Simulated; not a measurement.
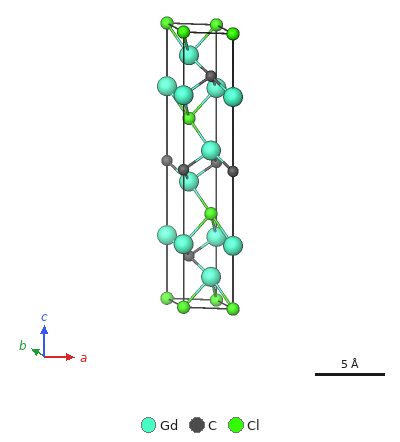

The structure (ball-and-stick view of the cell 3 times as large as that of the calculation, set on its symmetry axes, seen slightly off an axis).

# Gd$_{2}$CCl: single-point calculation

System: Gd$_{2}$CCl (R-3m, 4 atoms in the cell).
Method: DFT, PBE, plane waves, PAW, Ueff = 4 eV on Gd f, spin-polarised.

The structure derives from a Materials Project entry. Figures and captions count atoms from 1; the log counts them from 0 in places.

### Output
```
basis.fft_grid_basis auto: the FFT boxes are laid along the combinations [[1, 0, -1], [0, 1, -1], [0, 0, 1]] of the cell's own vectors, 3.697, 3.697 and 7.182 Å long. The dense box has 30×30×54 points. Along the cell's own vectors, as sized, it would have 54×54×54, 3.24 times as many. Of the 6 symmetry operations that the crystal satisfies within crystal.symmetry.tolerance (time reversal apart; of a slab, those that keep its plane) the dense box along the cell's own vectors carries 6, and the one as laid loses 4 of those. basis.fft_grid_basis: typed keeps the cell's own vectors: state it where this run's energies or levels are differenced outside the engine with another run's, or held beside a run that keeps those vectors.
Gd: projections on atomic orbitals take those of the free atom [Kr 4d10] 4f7 5s2 5p6 5d1 6s2, of charge +0.00 (hamiltonian.pseudopotentials.projection_atoms); the dataset's partial waves leave at most 2.5e-4 of an orbital's norm unspanned inside its sphere
C: projections on atomic orbitals take those of the free atom [He] 2s2 2p2, of charge +0.00 (hamiltonian.pseudopotentials.projection_atoms); the dataset's partial waves leave at most 3.7e-9 of an orbital's norm unspanned inside its sphere
Cl: projections on atomic orbitals take those of the free atom [Ne] 3s2 3p5, of charge +0.00 (hamiltonian.pseudopotentials.projection_atoms); the dataset's partial waves leave at most 2.1e-7 of an orbital's norm unspanned inside its sphere
Engine: dft, aarch64-unknown-linux-gnu
Pseudopotentials: kind: paw
Pseudopotential: Gd, paw, valence charge 18, recommended cutoff 420 eV (normal), Gd.paw
Pseudopotential: C, paw, valence charge 4, recommended cutoff 420 eV (normal), C.paw
Pseudopotential: Cl, paw, valence charge 7, recommended cutoff 420 eV (normal), Cl.paw
Functional definition: PBE
  parameter kappa = 0.804
  parameter beta = 0.06672455060314922
  exchange = pbe_x(kappa = kappa, mu = beta*pi^2/3)
  correlation = pbe_c(beta = beta)
Crystal: 4 atoms, lattice volume = 81.176 Å³
Basis set: ecut = 420 eV, 1571 PW (Γ), FFT grids on a1−a3, a2−a3, a3, exchange–correlation on 60×60×108 points (8 copies of the dense FFT grid, shifted against one another)
Bands: 37, of which v1, the nominal top of the filled ones, is band 24 counted from 1 (23 counted from 0)
Symmetry: 6 space group operations
Space group: R3m (ITA 160), of the structure as read, at distance tolerance 4.3e-5 Å
Magnetic group: BNS 166.99 (UNI 1329), of the structure as read, at distance tolerance 4.3e-5 Å
k-points: 85 of 729 (time reversal used)
Non-local potential: Gd, projectors of the file, l = 0: 3, l = 1: 2, l = 2: 2, l = 3: 3
Non-local potential: C, projectors of the file, l = 0: 2, l = 1: 2, l = 2: 1
Non-local potential: Cl, projectors of the file, l = 0: 2, l = 1: 2, l = 2: 2
PAW form: soft (Blöchl's): semilocal exchange-correlation on the pseudo side does not see the compensation charge
PAW one-centre angular grid: Gd, 590 points (default); XC on 64 Gauss nodes
PAW one-centre angular grid: C, 110 points (default); XC on 64 Gauss nodes
PAW one-centre angular grid: Cl, 110 points (default); XC on 64 Gauss nodes
Initial density: superposition of atomic densities (chi_scale 0.1, normalization cell, long waves kept (reshape's long-wave potential 0.24 eV rms))
Starting moments: Σ|m| = 14 μB on 2 of 4 sites
Starting magnetic order: antiferromagnet; an inversion exchanges its spin sublattices: spin-degenerate at every k-point
Initial wavefunctions: pseudopotential atomic-orbital guess
Functional: x = pbe(κ = 0.804, μ = 0.2195149727645171), c = pbe(β = 0.06672455060314922)
SCF iter   1: F=—  HF=-20013.044620 eV  |F-HF|=—  |Δ(HF+E_count)|=         —  Δρ=8.85e-2 (↑8.85e-2 ↓8.85e-2)  dr2=1.25e2  dr2_m=3.09e-1  M=0.000 μB ∫|m|=14.119 μB  β_m=0.30  ethr=3.10e-3  ⟨swp⟩=5.8  Hψ=23670  notcnv=0  defer=270
Mixer restart at iter 1: flushing history
preconditioner: auto → Kerker (q_TF=auto, 2.491 Å⁻¹)  [metal: Δε(μ)=0.005 eV  Ē_g=12.798 eV  σ=0.005 eV  W_gap=0.43  n_scr=28 (ndim 8)  ℏωp=27.0 eV  f_vac=0.000  D(μ)=11.95/eV (n_scr^D=166)]
spin=Collinear: Kerker preconditioning applied to the charge; magnetization (m = ρ↑ − ρ↓) channel mixes plain (no charge-response kernel on spin).
SCF iter   2: F=—  HF=-20003.918106 eV  |F-HF|=—  |Δ(HF+E_count)|=    9.13e0  Δρ=4.18e-2 (↑4.18e-2 ↓4.18e-2)  dr2=2.77e1  dr2_m=2.93e-1  M=0.000 μB ∫|m|=14.102 μB  β_m=0.41  ethr=3.10e-3  ⟨swp⟩=3.0  Hψ=12712  notcnv=0  defer=1054
SCF iter   3: F=—  HF=-20001.430607 eV  |F-HF|=—  |Δ(HF+E_count)|=    2.49e0  Δρ=2.36e-2 (↑2.36e-2 ↓2.36e-2)  dr2=1.01e1  dr2_m=1.27e-1  M=0.000 μB ∫|m|=14.205 μB  β_m=0.53  ethr=3.10e-3  ⟨swp⟩=3.3  Hψ=12923  notcnv=0  defer=936
SCF iter   4: F=—  HF=-20000.042841 eV  |F-HF|=—  |Δ(HF+E_count)|=    1.39e0  Δρ=1.32e-2 (↑1.32e-2 ↓1.32e-2)  dr2=3.56e0  dr2_m=2.99e-3  M=0.000 μB ∫|m|=14.329 μB  β_m=0.65  ethr=3.10e-3  ⟨swp⟩=3.0  Hψ=10652  notcnv=0  defer=1072
SCF iter   5: F=—  HF=-19999.330740 eV  |F-HF|=—  |Δ(HF+E_count)|=   7.12e-1  Δρ=7.98e-3 (↑7.98e-3 ↓7.98e-3)  dr2=1.33e0  dr2_m=1.36e-3  M=0.000 μB ∫|m|=14.381 μB  β_m=0.66  ethr=3.10e-3  ⟨swp⟩=4.2  Hψ=12537  notcnv=0  defer=974
SCF iter   6: F=—  HF=-19999.059323 eV  |F-HF|=—  |Δ(HF+E_count)|=   2.71e-1  Δρ=5.60e-3 (↑5.60e-3 ↓5.60e-3)  dr2=5.64e-1  dr2_m=3.51e-3  M=0.000 μB ∫|m|=14.388 μB  β_m=0.72  ethr=2.82e-3  ⟨swp⟩=3.7  Hψ=9951  notcnv=0  defer=1028
SCF iter   7: F=—  HF=-19998.970117 eV  |F-HF|=—  |Δ(HF+E_count)|=   8.92e-2  Δρ=3.31e-3 (↑3.31e-3 ↓3.31e-3)  dr2=2.03e-1  dr2_m=6.85e-5  M=0.000 μB ∫|m|=14.390 μB  β_m=0.80  ethr=1.20e-3  ⟨swp⟩=2.9  Hψ=9186  notcnv=0  defer=1026
SCF iter   8: F=—  HF=-19998.922616 eV  |F-HF|=—  |Δ(HF+E_count)|=   4.75e-2  Δρ=1.70e-3 (↑1.70e-3 ↓1.70e-3)  dr2=4.17e-2  dr2_m=8.24e-5  M=0.000 μB ∫|m|=14.392 μB  β_m=0.90  ethr=4.32e-4  ⟨swp⟩=4.1  Hψ=9871  notcnv=0  defer=1026
SCF iter   9: F=—  HF=-19998.912916 eV  |F-HF|=—  |Δ(HF+E_count)|=   9.70e-3  Δρ=7.09e-4 (↑7.09e-4 ↓7.09e-4)  dr2=7.17e-3  dr2_m=5.79e-6  M=-0.000 μB ∫|m|=14.390 μB  β_m=0.95  ethr=8.88e-5  ⟨swp⟩=4.8  Hψ=11764  notcnv=0  defer=1038
SCF iter  10: F=—  HF=-19998.910814 eV  |F-HF|=—  |Δ(HF+E_count)|=   2.10e-3  Δρ=1.53e-4 (↑1.53e-4 ↓1.53e-4)  dr2=1.06e-4  dr2_m=1.15e-6  M=-0.000 μB ∫|m|=14.391 μB  β_m=0.97  ethr=1.53e-5  ⟨swp⟩=4.6  Hψ=12247  notcnv=0  defer=1036
SCF iter  11: F=—  HF=-19998.910844 eV  |F-HF|=—  |Δ(HF+E_count)|=   2.91e-5  Δρ=6.24e-5 (↑6.24e-5 ↓6.24e-5)  dr2=2.15e-5  dr2_m=8.89e-8  M=-0.000 μB ∫|m|=14.391 μB  β_m=0.99  ethr=2.25e-7  ⟨swp⟩=3.0  Hψ=10810  notcnv=0  defer=1036
SCF iter  12: F=—  HF=-19998.910847 eV  |F-HF|=—  |Δ(HF+E_count)|=   3.58e-6  Δρ=2.94e-5 (↑2.94e-5 ↓2.94e-5)  dr2=3.83e-6  dr2_m=1.67e-8  M=-0.000 μB ∫|m|=14.391 μB  β_m=0.98  ethr=4.58e-8  ⟨swp⟩=2.0  Hψ=9931  notcnv=0  defer=1036
SCF iter  13: F=—  HF=-19998.910848 eV  |F-HF|=—  |Δ(HF+E_count)|=   6.42e-7  Δρ=9.43e-6 (↑9.42e-6 ↓9.43e-6)  dr2=3.49e-7  dr2_m=2.09e-9  M=-0.000 μB ∫|m|=14.391 μB  β_m=0.99  ethr=8.15e-9  ⟨swp⟩=2.0  Hψ=8795  notcnv=0  defer=1036
iter 14 met the thresholds in force, and the SCF goes on for the forces or the stress (scf.convergence.dr2_threshold)
SCF iter  14: F=-19998.910848 eV  HF=-19998.910848 eV  |F-HF|=4.58e-8  |Δ(HF+E_count)|=   1.01e-7  Δρ=3.82e-6 (↑3.75e-6 ↓3.82e-6)  dr2=6.08e-8  dr2_m=1.06e-9  M=0.000 μB ∫|m|=14.391 μB  β_m=0.97  ethr=2.13e-10  ⟨swp⟩=11.9  Hψ=42741  notcnv=0
SCF iter  15: F=—  HF=-19998.910848 eV  |F-HF|=—  |Δ(HF+E_count)|=   5.60e-9  Δρ=7.64e-7 (↑7.13e-7 ↓7.64e-7)  dr2=1.68e-9  dr2_m=6.87e-11  M=-0.000 μB ∫|m|=14.391 μB  β_m=0.95  ethr=1.29e-10  ⟨swp⟩=2.0  Hψ=9944  notcnv=0
SCF iter  16: F=—  HF=-19998.910848 eV  |F-HF|=—  |Δ(HF+E_count)|=  8.37e-11  Δρ=3.67e-7 (↑3.32e-7 ↓3.67e-7)  dr2=3.06e-10  dr2_m=9.95e-12  M=0.000 μB ∫|m|=14.391 μB  β_m=0.90  ethr=3.57e-12  ⟨swp⟩=2.0  Hψ=10199  notcnv=0
SCF iter  17: F=—  HF=-19998.910848 eV  |F-HF|=—  |Δ(HF+E_count)|=  4.73e-11  Δρ=1.22e-7 (↑1.22e-7 ↓1.10e-7)  dr2=3.53e-11  dr2_m=1.24e-12  M=-0.000 μB ∫|m|=14.391 μB  β_m=0.90  ethr=1.00e-12  ⟨swp⟩=4.6  Hψ=27823  notcnv=0
SCF iter  18: F=-19998.910848 eV  HF=-19998.910848 eV  |F-HF|=2.18e-11  |Δ(HF+E_count)|=  2.18e-11  Δρ=7.02e-8 (↑7.02e-8 ↓6.98e-8)  dr2=1.70e-11  dr2_m=4.93e-13  M=0.000 μB ∫|m|=14.391 μB  ethr=1.00e-12  ⟨swp⟩=4.9  Hψ=20028  notcnv=0
SCF 1 converged in 18 iterations: F = -19998.910848 eV  dr2 = 1.70e-11
  greatest PAW one-centre occupation: 0.999 electrons in one spin orbital (limit 2), on the Gd atom at site 0 (counted from 0), in its partial waves of l = 0
```

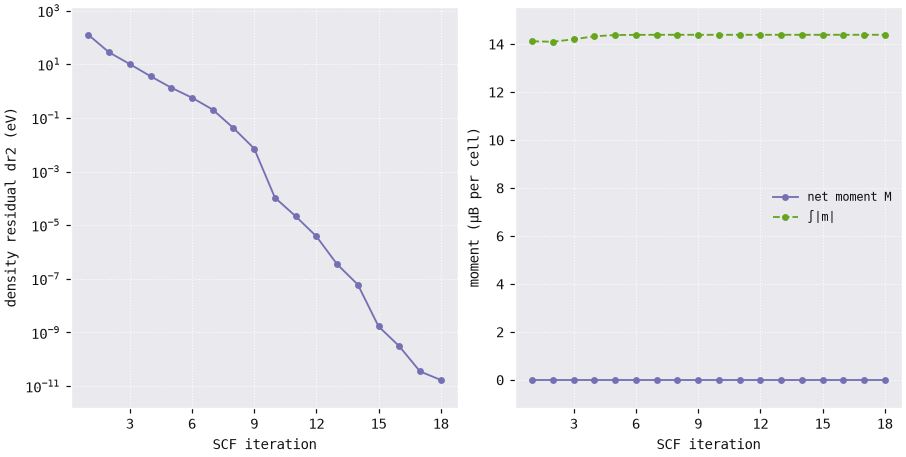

Convergence of the self-consistent field: density residual dr2 and magnetic moment against the SCF iteration. The residual falls at every step. The net moment stays at 0.0 μB per cell.

```
WARN: an SCF from ferromagnetic starting moments (-7.00, -7.00, 0.00, 0.00 Bohr magnetons, atom by atom) was not made, by what the run has read of turns of its moments that order reads lower: the deck asks for what bars it, or types moments that do (magnetization.spin_polarized, in the input reference, names some of the keys), or the run goes by scf.lower_state_search: light, the default, which as a rule tries one only behind a close that has lost an order of both signs, or on which an open d or half-filled 4f shell of a PAW file has lost a moment that was set nearer to Hund's than to what is left; or, under a Hubbard U, one that names an f shell that the input leaves bare beside given moments, or a larger moment for a shell of low spin that is given one. standard, with a start from the atoms, tries one behind each close (in a relaxation, ahead of its steps or at their end). To set out from that order, type those moments (crystal.atoms[].spin; where shells were raised to Hund's moment, beside crystal.symmetry.detect: false) under scf.lower_state_search: light. The bands of the close that named these starting moments, or of the one ahead of a search that led to it (under cold or Methfessel-Paxton smearing those of the Gaussian ahead of it) read a cost of -22.73 meV for the turn to them, carried on from a small turn
SCF converged after 18 iterations
Magnetization: 0.0000 μB (23.5000 up, 23.5000 down)
Absolute magnetization: 14.3912 μB (∫|ρ↑−ρ↓|, with the PAW one-centre terms)
Spin contamination: 7.0432 ħ² per cell (⟨S²⟩ above its minimum at these occupations)
Per-site moments (μB) at R_I (Å): [(6.949373992484194, 1.0292993702603912), (-6.9493738069428055, 1.0292993702603919), (-1.329506343244633e-9, 1.0292993702603912), (1.0288260069329213e-9, 1.2457640680677007)]
Free energy (F): -19998.910848 eV
Harris-Foulkes:  -19998.910848 eV  (|F-HF|=2.18e-11)
Internal energy: -19998.910822 eV  (E = F + TS)
E sigma→0 (E₀):  -19998.910835 eV
Entropy (-TS):   -0.000025 eV (-0.006 meV/atom)
Fermi energy:    13.341172 eV
--- Per-component energies (eV) ---
  E_band       = -8.900903
  E_kinetic    = 1062.482428
  E_local      = -4592.026704  (includes V_loc(G=0)·N_el)
  E_nonlocal   = 624.553872
  E_hartree    = 1910.888556
  E_xc         = -626.570094
  E_vxc        = -693.855504  (∫ρ·V_xc dr)
  E_hubbard    = 0.182220  (on-site DFT+U / exact-exchange correction)
  E_vhub       = -27.755772  (the Hubbard potential's part of the band-sum identity)
  E_paw        = -13652.068324  (= ΣΔE_a)
  E_vpaw       = -204.076283  (= ΣTr[D̂ρ^β])
  E_aug_tail   = 0.000094  (compensation charges beyond the density's cutoff)
  E_ewald      = -4726.352871
  E_smearing   = -0.000025  (= −TS)
  E_closure    = 0.000000  (closes the sum)
  Σ components = -19998.910848   (vs F -19998.910848, Δ=0.00e0)
--- Forces (eV/Å), atoms counted from 1 ---
  atom   1  Gd     0.00000000     0.00000000    -0.31462313
  atom   2  Gd     0.00000000    -0.00000000     0.31462324
  atom   3  C      0.00000000     0.00000000    -0.00000097
  atom   4  Cl     0.00000000     0.00000000    -0.00000060
  max |Σ_I F_I| component: 1.47e-6 eV/Å
--- Stress (GPa, compression-positive) ---
        0.474840       0.000000       0.000000
        0.000000       0.474840      -0.000000
        0.000000      -0.000000       1.687605
  P = ⅓ Tr σ = 0.8791 GPa (8.791 kbar)
--- Band table (eV; the first three rows and the last of 170) ---
  k-point 0 ↑: bands = ["-31.8712", "-28.7757", "-9.5472", "-9.0646", "-9.0646", "-7.2623", "-6.7636", "-6.7636", "-4.7748", "4.0238", "6.0958", "6.4061", "6.4061", "6.4294", "6.4741", "6.4741", "6.5463", "6.5623", "7.8138", "7.8138", "10.3032", "11.5044", "11.5044", "14.2386", "14.4160", "14.6414", "14.6414", "15.3167", "15.6255", "15.6255", "15.7373", "15.7373", "15.8511", "15.8841", "16.2087", "16.2087", "17.5179"]
  k-point 1 ↑: bands = ["-31.8674", "-28.7708", "-9.5277", "-9.1302", "-9.0784", "-7.2489", "-6.8510", "-6.7799", "-4.7321", "4.0763", "6.1397", "6.4059", "6.4117", "6.4363", "6.4697", "6.4724", "6.5490", "6.5757", "7.6051", "7.7732", "10.4099", "11.1751", "11.5352", "14.1417", "14.4952", "14.8813", "14.8970", "15.3059", "15.6265", "15.6538", "15.7564", "15.7580", "15.8399", "15.9014", "16.1535", "16.2628", "17.4024"]
  k-point 2 ↑: bands = ["-31.8577", "-28.7583", "-9.4799", "-9.2900", "-9.1130", "-7.2173", "-7.0507", "-6.8208", "-4.6418", "4.2122", "6.2020", "6.3892", "6.4230", "6.4496", "6.4710", "6.4712", "6.5182", "6.6204", "7.0854", "7.6676", "10.6755", "10.9174", "11.6059", "13.4855", "14.7800", "15.1887", "15.3587", "15.3762", "15.6362", "15.6731", "15.7812", "15.7869", "15.8568", "16.0157", "16.3379", "16.6217", "17.3959"]
  k-point 84 ↓: bands = ["-31.8673", "-28.7709", "-9.5053", "-9.1323", "-9.0784", "-7.3194", "-6.8454", "-6.7799", "-4.6650", "3.9070", "6.1544", "6.3954", "6.4049", "6.4353", "6.4665", "6.4727", "6.5493", "6.9451", "7.5789", "7.8053", "9.8509", "11.2921", "11.3950", "14.0000", "14.8740", "14.9958", "15.2820", "15.4059", "15.6472", "15.6570", "15.7484", "15.7581", "15.8577", "15.9161", "16.4968", "17.0501", "17.1419"]
Occupation matrices written to [file]
--- Löwdin populations: 4 sites ---
  site symbol       q [e]    m [muB]
     0     Gd     17.5312     7.1743
     1     Gd     17.5311    -7.1743
     2      C      4.6610     0.0000
     3     Cl      7.2003     0.0000
  spilling = 0.001625 (of n_electrons = 47.000000)
```

### File populations.tsv
```
# site	symbol	l	j	q_up	q_dn
# orbitals = lowdin
# n_electrons = 47.000000
# spilling = 0.001625
# projection_atom_Gd: [Kr 4d10] 4f7 5s2 5p6 5d1 6s2
# projection_atom_C: [He] 2s2 2p2
# projection_atom_Cl: [Ne] 3s2 3p5
0	Gd	0_5S	-	0.980843	0.983020
0	Gd	0_6S	-	0.214460	0.194196
0	Gd	1_5P	-	2.982000	2.974934
0	Gd	2_5D	-	1.180635	0.980670
0	Gd	3_4F	-	6.994767	0.045625
1	Gd	0_5S	-	0.983020	0.980843
1	Gd	0_6S	-	0.194196	0.214460
1	Gd	1_5P	-	2.974934	2.982000
1	Gd	2_5D	-	0.980669	1.180634
1	Gd	3_4F	-	0.045625	6.994767
2	C	0_2S	-	0.646146	0.646146
2	C	1_2P	-	1.684379	1.684379
3	Cl	0_3S	-	0.908120	0.908120
3	Cl	1_3P	-	2.692021	2.692021
```

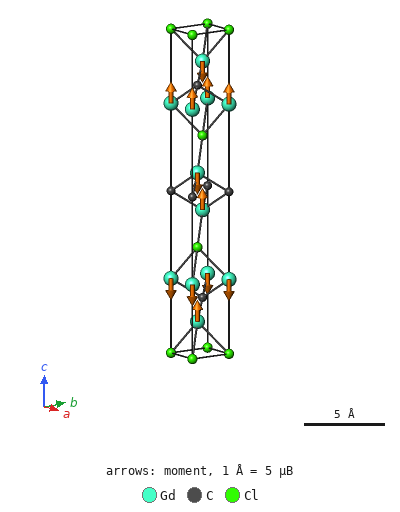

Magnetic moments of the sites as orange arrows (ball-and-stick view of the cell 3 times as large as that of the calculation, set on its symmetry axes, seen slightly off an axis); small moments hardly show. The run is collinear, so the axis drawn is arbitrary. Site moments: Gd1 (6.95 μB); Gd2 (−6.95 μB). They are counted near the atoms and needn't add up to the moment of the cell. Atoms are counted from 1 in the order of the input.

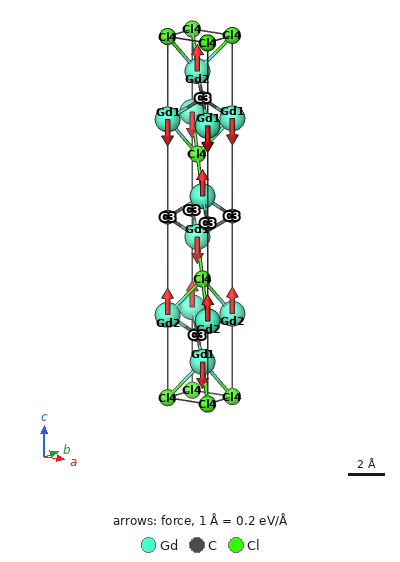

Forces on the atoms as red arrows (ball-and-stick view of the cell 3 times as large as that of the calculation, set on its symmetry axes, seen slightly off an axis; atoms are numbered from 1 in the order of the input). The largest act on Gd1, Gd2 (0.31 eV/Å). The geometry is not a stationary point of this energy.

The run was set up as follows.

### Input
```yaml
crystal:
  lattice:
    - [1.8485340378, 1.0672516243, 6.8577207822]
    - [-1.8485340378, 1.0672516243, 6.8577207822]
    - [0.0, -2.1345032486, 6.8577207822]
  atoms:
    - { symbol: Gd, position: [0.77051407, 0.77051407, 0.77051407], spin: 7.0 }
    - { symbol: Gd, position: [0.22948593, 0.22948593, 0.22948593], spin: -7.0 }
    - { symbol: C, position: [0.5, 0.5, 0.5] }
    - { symbol: Cl, position: [0.0, 0.0, 0.0] }
magnetization:
  spin_polarized: true
kpoints:
  mp_grid: { grid: [9, 9, 9] }
scf:
  occupations: { method: gaussian, width: 0.005 }
hamiltonian:
  xc: pbe
  pseudopotentials: { kind: paw }
  hubbard: { sites: [{ species: Gd, l: f, u_eff: 4.0 }], double_counting: fll }
output:
  forces: true
  stress: true
  eigenvalues: true
  populations: true
accuracy: high
```

Launch command:
```bash
dft run input.yaml --threads 2 --pin off --max-ram 6144MiB --backend cpu --events-out ev --progress --plain --runs-dir out
```

### Results in brief

| quantity | value |
| --- | --- |
| outcome | converged |
| space group (tolerance 0.01 Å) | R-3m (166) |
| electrons treated | 47 |
| free energy | −19998.9108 eV |
| Fermi energy | 13.341 eV |
| net moment of the cell | 0.00 μB |
| integrated absolute moment | 14.39 μB |
| pressure | 0.88 GPa |
| largest force (length of the vector) | 0.315 eV/Å |
| hardware | 2 threads of Arm Neoverse V2, 24 GiB of memory available, shared host |
| wall time | 52 s (CPU time 1.7 min) |
| peak memory | 0.77 GiB |

### Remarks

Settings chosen away from the usual ones: accuracy = "high", hamiltonian.hubbard = {"sites": [{"species": "Gd", "l": "f", "u_eff": 4.0}], "double_counting": "fll"}, scf.occupations.method = "gaussian", scf.occupations.width = 0.005. The electronic state found may not be the lowest one. Warnings of the run: another magnetic order may lie lower. DFT+U on an f shell has many self-consistent states, and spin–orbit coupling is left out here.
